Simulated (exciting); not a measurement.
# Rb L₃-edge absorption of RbBr, all-electron BSE

Aim: the Rb L₃ absorption edge of RbBr with the electron–hole interaction treated explicitly, and what each term of the kernel does.

Method: X-ray absorption, core-level Bethe-Salpeter equation, exchange and statically screened direct term, Tamm-Dancoff, all-electron LAPW+lo LDA, in exciting sodium.

## (1) Starting point

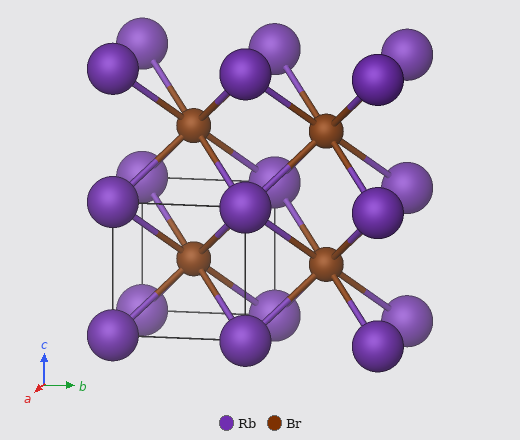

The cell as given, slightly off an axis (rubidium purple, bromine brown). 1×2×2 cells are drawn. Some periodic images of atoms are drawn too.

Coordinates:

```
Rb Br
1.0
     4.12608    0.00000    0.00000
     0.00000    4.12608    0.00000
     0.00000    0.00000    4.12608
Rb Br
1 1
Direct
  0.00000 0.00000 0.00000
  0.50000 0.50000 0.50000
```

Differences between curves are given as r.m.s. difference over r.m.s. height.

## (2) Ground state

The species files are the program's own, with muffin-tin radii set in the input.

input.xml

```
<input>
  <title>RbBr</title>
  <structure speciespath="." autormt="false" epslat="1.0e-5">
    <crystal>
      <basevect>7.7971560646 0.0000000000 0.0000000000</basevect>
      <basevect>0.0000000000 7.7971560646 0.0000000000</basevect>
      <basevect>0.0000000000 0.0000000000 7.7971560646</basevect>
    </crystal>
    <species speciesfile="Rb.xml" rmt="2.464">
      <atom coord="0.0000000000 0.0000000000 0.0000000000"/>
    </species>
    <species speciesfile="Br.xml" rmt="2.300">
      <atom coord="0.5000000000 0.5000000000 0.5000000000"/>
    </species>
  </structure>
  <groundstate do="fromscratch" xctype="LDA_PW" ngridk="4 4 4" rgkmax="7" gmaxvr="14" nempty="8" swidth="0.001" maxscl="100" epsengy="1e-5"/>
</input>
```

On the command line:

```sh
> OMP_NUM_THREADS=1 mpirun -n 4 exciting
```

The program printed:

```text
EXCITING SODIUM started
********************************************************************************
* Ground-state run starting from atomic densities                              *
********************************************************************************
+ Starting initialization                                                      +
 Lattice vectors (cartesian) :
      7.7971560646      0.0000000000      0.0000000000
      0.0000000000      7.7971560646      0.0000000000
      0.0000000000      0.0000000000      7.7971560646
 Reciprocal lattice vectors (cartesian) :
      0.8058303893      0.0000000000      0.0000000000
      0.0000000000      0.8058303893      0.0000000000
      0.0000000000      0.0000000000      0.8058303893
 Unit cell volume                           :     474.0331141463
 Brillouin zone volume                      :       0.5232761300
 Species :    1 (Rb)
     parameters loaded from                 :    Rb.xml
     name                                   :    rubidium
     nuclear charge                         :     -37.00000000
     electronic charge                      :      37.00000000
     atomic mass                            :  155798.26850000
     muffin-tin radius                      :       2.46400000
     # of radial points in muffin-tin       :     400
     atomic positions (lattice) :
       1 :   0.00000000  0.00000000  0.00000000
 Species :    2 (Br)
     parameters loaded from                 :    Br.xml
     name                                   :    bromine
     nuclear charge                         :     -35.00000000
     electronic charge                      :      35.00000000
     atomic mass                            :  145656.08150000
     muffin-tin radius                      :       2.30000000
     # of radial points in muffin-tin       :     350
     atomic positions (lattice) :
       1 :   0.50000000  0.50000000  0.50000000
 Total number of atoms per unit cell        :       2
 Spin treatment                             :    spin-unpolarised
 Number of Bravais lattice symmetries       :      48
 Number of crystal symmetries               :      48
 k-point grid                               :       4    4    4
 Total number of k-points                   :      10
 k-point set is reduced with crystal symmetries
 R^MT_min * |G+k|_max (rgkmax)              :       7.00000000
 Species with R^MT_min                      :       2 (Br)
 Maximum |G+k| for APW functions            :       3.04347826
 Maximum |G| for potential and density      :      14.00000000
 G-vector grid sizes                        :      36    36    36
 Total number of G-vectors                  :   21975
 Maximum angular momentum used for
     APW functions                          :       8
     computing H and O matrix elements      :       8
     potential and density                  :       8
     inner part of muffin-tin               :       2
 Total nuclear charge                       :     -72.00000000
 Total electronic charge                    :      72.00000000
 Total core charge                          :      46.00000000
 Total valence charge                       :      26.00000000
 Number of empty states                     :       8
 Total number of valence states             :      22
 Maximum Hamiltonian size                   :     274
 Maximum number of plane-waves              :     251
 Total number of local-orbitals             :      23
 Exchange-correlation type                  :       3
     Perdew-Wang, Phys. Rev. B 45, 13244 (1992)
 Smearing scheme                            :    Gaussian
 Smearing width                             :       0.00100000
 Using multisecant Broyden potential mixing
+ Ending initialization                                                        +
********************************************************************************
* Groundstate module started                                                   *
********************************************************************************
 Output level for this task is set to normal
+ Self-consistent loop started                                                 +
 Density and potential initialised from atomic data
+ SCF iteration number :    1                                                  +
 Total energy                               :     -5582.85653380
 _______________________________________________________________
 Fermi energy                               :         0.07331305
 Kinetic energy                             :      5728.87024979
 Coulomb energy                             :    -11125.39878685
 Exchange energy                            :      -179.77125922
 Correlation energy                         :        -6.55673752
 DOS at Fermi energy (states/Ha/cell)       :         0.00000000
 Electron charges :
     core                                   :        46.00000000
     core leakage                           :         0.00024636
     valence                                :        26.00000000
     interstitial                           :         3.50860350
     charge in muffin-tin spheres :
                  atom     1    Rb          :        35.11281010
                  atom     2    Br          :        33.37858641
     total charge in muffin-tins            :        68.49139650
     total charge                           :        72.00000000
 Estimated fundamental gap                  :         0.16305465
        valence-band maximum at    6      0.5000  0.5000  0.0000
     conduction-band minimum at    1      0.0000  0.0000  0.0000
[... further iterations ...]
| Convergence targets achieved. Performing final SCF iteration                 +
 Total energy                               :     -5581.44266142
 _______________________________________________________________
 Fermi energy                               :         0.09120297
 Kinetic energy                             :      5729.91940577
 Coulomb energy                             :    -11125.08635976
 Exchange energy                            :      -179.72163350
 Correlation energy                         :        -6.55407393
 DOS at Fermi energy (states/Ha/cell)       :         0.00000000
 Electron charges :
     core                                   :        46.00000000
     core leakage                           :         0.00024433
     valence                                :        26.00000000
     interstitial                           :         3.62389797
     charge in muffin-tin spheres :
                  atom     1    Rb          :        35.16516471
                  atom     2    Br          :        33.21093732
     total charge in muffin-tins            :        68.37610203
     total charge                           :        72.00000000
 Estimated fundamental gap                  :         0.13506365
        valence-band maximum at    6      0.5000  0.5000  0.0000
     conduction-band minimum at    1      0.0000  0.0000  0.0000
+ Self-consistent loop stopped                                                 +
 STATE.OUT is written
********************************************************************************
* Groundstate module stopped                                                   *
********************************************************************************
 Total time spent (seconds)                 :        28.44
- CAUTION! Warnings have been written in file WARNING.OUT !                    -
| EXCITING SODIUM stopped                                                      =
```

Elapsed: 30 s, on 4 MPI ranks of Intel Xeon at 2.70GHz, shared host.

The warnings file holds hints only, no warning.

The mesh shows a gap of 3.68 eV. Core levels (Dirac, from the valence top):

| atom | level | energy (eV) |
| --- | --- | --- |
| Rb | 2s1/2 | -1997.5 |
| Rb | 2p1/2 | -1812.6 |
| Rb | 2p3/2 | -1752.0 |
| Rb | 3s1/2 | -289.9 |
| Rb | 3p1/2 | -223.7 |
| Rb | 3p3/2 | -214.5 |
| Rb | 3d3/2 | -98.1 |
| Rb | 3d5/2 | -96.6 |

## (3) A richer basis for the empty states

Each species file gets more local orbitals, built from u and its energy derivative at 0.15 Ha and u at 0.9 Ha.

input.xml is that of step 2.

SPECIES.xml, added lines

```
<lo l="L">  <!-- L = 0, 1, 2 -->
  <wf matchingOrder="0" trialEnergy="0.1500" searchE="false"/>
  <wf matchingOrder="1" trialEnergy="0.1500" searchE="false"/>
  <wf matchingOrder="0" trialEnergy="0.9000" searchE="false"/>
</lo>
```

On the command line:

```sh
> OMP_NUM_THREADS=1 mpirun -n 4 exciting
```

The program printed:

```text
EXCITING SODIUM started
********************************************************************************
* Ground-state run starting from atomic densities                              *
********************************************************************************
+ Starting initialization                                                      +
[... lattice and species ...]
 Spin treatment                             :    spin-unpolarised
 Number of Bravais lattice symmetries       :      48
[...]
+ Self-consistent loop stopped                                                 +
 STATE.OUT is written
********************************************************************************
* Groundstate module stopped                                                   *
********************************************************************************
 Total time spent (seconds)                 :        24.12
- CAUTION! Warnings have been written in file WARNING.OUT !                    -
| EXCITING SODIUM stopped                                                      =
[key lines of the parts left out:]
Total energy                               :     -5581.44281544
Fermi energy                               :         0.09127686
```

It took 26 s on 4 MPI ranks.

Against the first ground state the total energy moves by -2 meV an atom and the gap by 0.00 eV.

(Part 1 of 3 ends here.)

[Banner, clock and machine lines of the logs are left out without a mark of their own.]

[Logs are printed without paths, hosts, clocks, repeated set-up lines and the standing remarks that a program may print on its own settings, such as how far it seeks lower states.]

[Hosts, paths, dates, database ids (printed as entryN), source tags and the programs' standing remarks are cut or masked in the printed files.]
